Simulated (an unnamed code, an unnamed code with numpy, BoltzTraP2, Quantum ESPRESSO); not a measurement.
# Quantum ESPRESSO and the unnamed code on the carriers of BN, part 4 of 4

Wanted: the same band-edge quantities of BN from two programs at one cell.

Quantum ESPRESSO 7.5 and the unnamed code; DFT LDA, scalar-relativistic, plane waves, PseudoDojo norm-conserving pseudopotentials.

So far. Step 5 (Transport from the interpolated bands, Quantum ESPRESSO): The thermal density-of-states mass of electrons, 0.67 mₑ, agrees with 0.71 mₑ from the curvature and the valley count. Step 9 (Bands over the whole zone, the unnamed code): The path shows an indirect gap of 3.25 eV (valence top between M2 and D, conduction bottom at Y2). The least direct gap is 4.45 eV.

### Step 10. Effective masses, the unnamed code

input.yaml

```yaml
crystal:
  lattice:
    - [2.4873214636, -0.0023825532, 0.0020700778]
    - [-1.23846411, 2.1570769714, -0.0019007142]
    - [-0.6220021541, -1.0790088775, 3.2474071092]
  atoms:
    - { symbol: B, position: [0.002546216, 0.002246162, -0.006595019] }
    - { symbol: "N", position: [0.336111181, 0.668676235, 0.993400019] }
kpoints:
  mp_grid: { grid: [10, 10, 10] }
hamiltonian:
  xc: lda
  pseudopotentials: { kind: nc, accuracy: standard }
scf:
  occupations: { method: gaussian, width: 0.01 }
  n_extra_bands: 8
output:
  eigenvalues: true
  eigenstates:
    kpoints:
      - [-0.5, -0.5, -0.5]
      - [-0.496833044, -0.501576861, -0.500791958]
      - [-0.500003034, -0.497253524, -0.501373837]
      - [-0.499997364, -0.50000242, -0.495865273]
      - [-0.497762769, -0.499172958, -0.501531448]
      - [-0.497758479, -0.503057061, -0.499588549]
      - [-0.49775876, -0.501116721, -0.497636305]
      - [-0.497762488, -0.501113298, -0.503483692]
      [... 98 more points cut here ...]
basis:
  ecutwfc: 1142.88
checkpoint:
  read: start.run
  write: ck
  compress: false
  write_wavefunctions: false
  write_every: 100000
```

Started as:

```bash
$ dft run input.yaml --threads 4 --pin off --max-ram 9216MiB --backend cpu --events-out ev --progress --plain --runs-dir out
```

What it wrote:

```text
[...]
Crystal: 2 atoms, lattice volume = 17.414 Å³
Basis set: ecut = 1142.88 eV, 1541 PW (Γ)
Bands: 12, of which v1, the nominal top of the filled ones, is band 4 counted from 1 (3 counted from 0)
Symmetry: 2 space group operations
[...]
k-points: 282 of 1000 (time reversal used)
[...]
Fermi energy:    6.659048 eV
[...]
--- Band table (eV; the first three rows and the last of 282) ---
  k-point 0: bands = [-12.9238, 0.7007, 3.4944, 3.4983, 9.9123, 16.5210, 16.6456, 18.0217, ... 4 higher]
  k-point 1: bands = [-12.8911, 0.4053, 3.4936, 3.4960, 10.4111, 16.5253, 16.6264, 18.0113, ... 4 higher]
  k-point 2: bands = [-12.8035, -0.2781, 3.4813, 3.5000, 11.6704, 16.5369, 16.5768, 17.9724, ... 4 higher]
  k-point 281: bands = [-9.4518, -3.9545, 0.5600, 3.1579, 8.3327, 14.9794, 19.6798, 24.1572, ... 4 higher]
[key lines of the parts left out:]
SCF converged after 2 iterations
Free energy (F): -365.209961 eV
```

It took 4.4 s on 4 threads of Arm Neoverse V2, shared host; peak memory 0.46 GiB; 17 s of CPU time.

Principal masses from central differences at 0.008 and 0.03 1/Å; none where several bands meet, where no mass tensor could be fitted or where the gap at the point is too small for a parabola. Band extrema:

| band | point | k1 | k2 | k3 | valleys in the zone | degeneracy | E - E_VBM (eV) | direct gap there (eV) | m1 (m_e) | m2 (m_e) | m3 (m_e) | DOS mass of one valley (m_e) | conductivity mass (m_e) | non-parabolicity (1/eV) |
| --- | --- | --- | --- | --- | --- | --- | --- | --- | --- | --- | --- | --- | --- | --- |
| conduction | Y_2 | -0.5 | -0.5 | -0.5 | 1 | 1 | 3.245 | 5.175 | 0.211 | 0.737 | 2.3 | 0.71 | 0.459 | - |
| valence | (-0.63,0.37,0.13) | 0.366 | 0.366 | 0.134 | 2 | 1 | 0 | 5.038 | 0.652 | 0.791 | 1.8 | 0.976 | 0.895 | - |

Cartesian directions of the cell. Directional masses, by row:

| band | point | branch from the edge | offset from the edge (eV) | m along 100 (m_e) | m along 010 (m_e) | m along 001 (m_e) | m along 110 (m_e) | m along 101 (m_e) | m along 011 (m_e) | m along 111 (m_e) |
| --- | --- | --- | --- | --- | --- | --- | --- | --- | --- | --- |
| conduction | Y_2 | 1 | 0 | 0.273 | 0.659 | 0.737 | 1.39 | 0.399 | 0.695 | 1.07 |
| valence | (-0.63,0.37,0.13) | 1 | 0 | 0.683 | 0.751 | 1.81 | 0.78 | 0.982 | 1.07 | 0.961 |

The refined gap is 3.245 eV, 102 meV under the value on the ground-state mesh, which misses an extremum.

### Step 11. Transport from the interpolated bands, the unnamed code

This step: DFT LDA, scalar-relativistic, plane waves, PseudoDojo norm-conserving pseudopotentials (unnamed code with numpy post-processing).

This step gave:

* hole density-of-states mass at 300 K: 1.33 m_e, all valleys
* electron density-of-states mass at 300 K: 0.661 m_e, all valleys; rough where light

Mean of the diagonal. The Seebeck coefficient, 900 K by n-type doping:

| n-type doping (cm^-3) | Seebeck coefficient, 900 K (μV/K) |
| --- | --- |
| 1.0e17 | -786 |
| 1.0e18 | -588 |
| 3.0e18 | -493 |
| 1.0e19 | -390 |
| 3.0e19 | -298 |
| 1.0e20 | -202 |
| 3.0e20 | - |
| 1.0e21 | - |

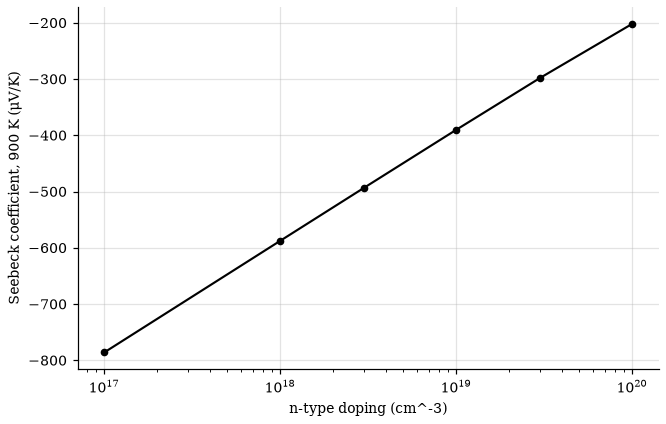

Seebeck coefficient, 900 K, plotted against n-type doping.

Mean of the diagonal. Table of Seebeck coefficient by p-type doping:

| p-type doping (cm^-3) | 600 K (μV/K) | 900 K (μV/K) |
| --- | --- | --- |
| 1.0e17 | 838 | 901 |
| 1.0e18 | 640 | 703 |
| 3.0e18 | 545 | 608 |
| 1.0e19 | 442 | 505 |
| 3.0e19 | 349 | 411 |
| 1.0e20 | 250 | 310 |
| 3.0e20 | - | 224 |
| 1.0e21 | - | 145 |

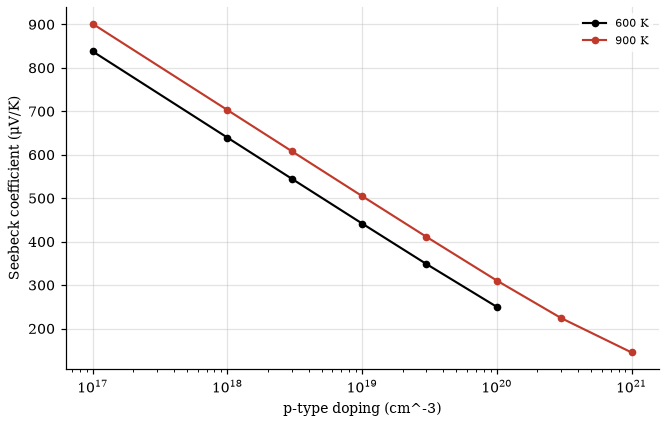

Seebeck coefficient, plotted against p-type doping.

Settings: bands on 8×8×8 points, 833 star functions (5 a point), sums on 50×50×33; no shift of the gap.

The thermal density-of-states mass of electrons, 0.66 mₑ, agrees with 0.71 mₑ from the curvature and the valley count.

### Step 12. Deformation potentials, the unnamed code

Numbers from this step:

| Property | Result |
| --- | --- |
| modulus for uniform scaling (Voigt) | 255.7 GPa |
| conduction volume potential | 3.402 eV, from the electrostatic potential at the nuclei |
| valence volume potential | 3.35 eV, from the electrostatic potential at the nuclei |
| longitudinal constants | 922.3, 919.1, 31.4 GPa, along x, y and z of the run's Cartesian frame, ions relaxed |
| effective acoustic potentials | 4.19, 4.94 eV, electrons and holes, as the scattering model takes them: the volume part, with a shear part where a uniaxial potential or b and d were obtained; below cubic symmetry the r.m.s. over the strain directions that were run, each counted once |
| volume deformation potential of the gap | 0.052 eV, dE_gap/dlnV |

Central differences at +-0.005; hydro per unit volume strain; mean over a degenerate set; potential at the nuclei: smooth potential under a Gaussian of 0.2 Å, mean over atoms; neither reference gives absolute potentials. Deformation, by row:

| strain | band | point | kx (Å⁻¹) | ky (Å⁻¹) | kz (Å⁻¹) | dE/d(strain), from the electrostatic potential at the nuclei (eV) | the same from the deepest semicore band (eV) | lowest branch less the mean (eV) | highest branch less the mean (eV) |
| --- | --- | --- | --- | --- | --- | --- | --- | --- | --- |
| hydro | conduction | Y_2 | -1.262 | 0.731 | -0.966 | 3.402 | - | - | - |
| hydro | valence | (-0.63,0.37,0.13) | -0.923 | 1.316 | 0.001 | 3.35 | - | - | - |
| xx | conduction | Y_2 | -1.262 | 0.731 | -0.966 | 0.039 | - | - | - |
| xx | valence | (-0.63,0.37,0.13) | -0.923 | 1.316 | 0.001 | 5.614 | - | - | - |
| yy | conduction | Y_2 | -1.262 | 0.731 | -0.966 | 5.777 | - | - | - |
| yy | valence | (-0.63,0.37,0.13) | -0.923 | 1.316 | 0.001 | 6.205 | - | - | - |
| zz | conduction | Y_2 | -1.262 | 0.731 | -0.966 | 4.4 | - | - | - |
| zz | valence | (-0.63,0.37,0.13) | -0.923 | 1.316 | 0.001 | -1.771 | - | - | - |

One per cent more volume, by uniform scaling, moves the gap of 3.25 eV by +1 meV.

### Step 13. Zone-centre phonons and dielectric response, the unnamed code

The force constants come from the linear response of the density to a displacement.

This step: DFT LDA, scalar-relativistic, plane waves, PseudoDojo norm-conserving pseudopotentials (unnamed code).

input.yaml, the sections that differ from step 10:

```yaml
scf:
  occupations: { method: fixed }
output:
  eigenvalues: true
phonons:
  method: dfpt
  dielectric: true
  rigid_motions: translations
# crystal, kpoints, hamiltonian, basis: as in step 10
# checkpoint: removed
```

What it wrote:

```text
[...]
optical modes at Γ + LO–TO along q̂ = [1.0000, 0.0000, 0.0000]:
      ω (cm⁻¹)  modes    IR ((D/Å)²/amu)
[...]
optical modes at Γ + LO–TO along q̂ = [0.0000, 1.0000, 0.0000]:
      ω (cm⁻¹)  modes    IR ((D/Å)²/amu)
[...]
1616.79      1            27.2815
  optical modes at Γ + LO–TO along q̂ = [0.0000, 0.0000, 1.0000]:
      ω (cm⁻¹)  modes    IR ((D/Å)²/amu)
        824.92      1             2.1072
       1388.28      1            27.1953
       1388.92      1            27.3102
[key lines of the parts left out:]
SCF converged after 9 iterations
Free energy (F): -365.209961 eV
Fermi energy:    4.985358 eV
```

Wall time 49 s (4 threads); peak memory 1 GiB.

This step gave:

```
VBM k         : 0.4, 0.4, 0.1
CBM k         : -0.5, -0.5, -0.5
Γ frequencies : 0, 0, 0, 766.1, 1388, 1389 cm⁻¹ (negative: imaginary), no LO-TO term
point group   : m
```

ε∞:

```
 4.89 -0.01  0.00
-0.01  4.88  0.00
 0.00  0.00  2.76
```

ε₀ (ions relaxed, fixed cell):

```
 6.62 -0.01  0.00
-0.01  6.61  0.00
 0.00  0.00  3.20
```

Born charge (rows field, columns displacement) (e), principal values of the symmetric part by kind of site:

| atom | atoms with these values | low | middle | high | mean |
| --- | --- | --- | --- | --- | --- |
| B1 | 1 | 0.75 | 2.68 | 2.69 | 2.04 |
| N2 | 1 | -2.69 | -2.68 | -0.75 | -2.04 |

In full for B1:

```
2.68 0.00 0.00
0.00 2.69 0.00
0.00 0.00 0.75
```

The ions raise the dielectric constant from 4.18 to 5.48, as means over the axes. At Γ itself the modes leave out the LO-TO term; with it the longitudinal polar modes lie above their transverse partners.

### Step 14. Summary of results

```
gap                        : 3.25 (Quantum ESPRESSO), 3.25 (unnamed code) eV
electron conductivity mass : 0.46 (Quantum ESPRESSO), 0.459 (unnamed code) mₑ
ε∞                         : 4.18 (Quantum ESPRESSO), 4.18 (unnamed code)
static dielectric constant : 5.48 (Quantum ESPRESSO), 5.48 (unnamed code)
```

What this shows: The gaps differ by 0 meV. Among the quantities of the table that exceed 0.2 in their units, and the masses, the largest relative difference is in the electron conductivity mass (0.2 %), and the median over these 4 is 0.0 %. Both programs use PseudoDojo norm-conserving potentials at the same cutoff, so what differs comes mostly from numerical settings: meshes, grids and thresholds, and the steps for the masses, which are longer in Quantum ESPRESSO away from Γ. Potentials of a single edge depend on each program's reference level, so only differences of edges are ranked here. The runs shown took, of CPU time, 3.8 min in the unnamed code, on shared hosts. The structure was relaxed in Quantum ESPRESSO beforehand. The strained runs behind the potentials are not shown. Semilocal functionals usually give gaps that are too small, and light masses that are too light along with them.

[Launcher and loader lines and one remark on files are left out of these logs.]

[Logs are printed without paths, hosts, clocks, repeated set-up lines and the standing remarks that a program may print on its own settings, such as how far it seeks lower states.]

[Hosts, paths, dates, database ids (printed as entryN), source tags and the programs' standing remarks are cut or masked in the printed files.]
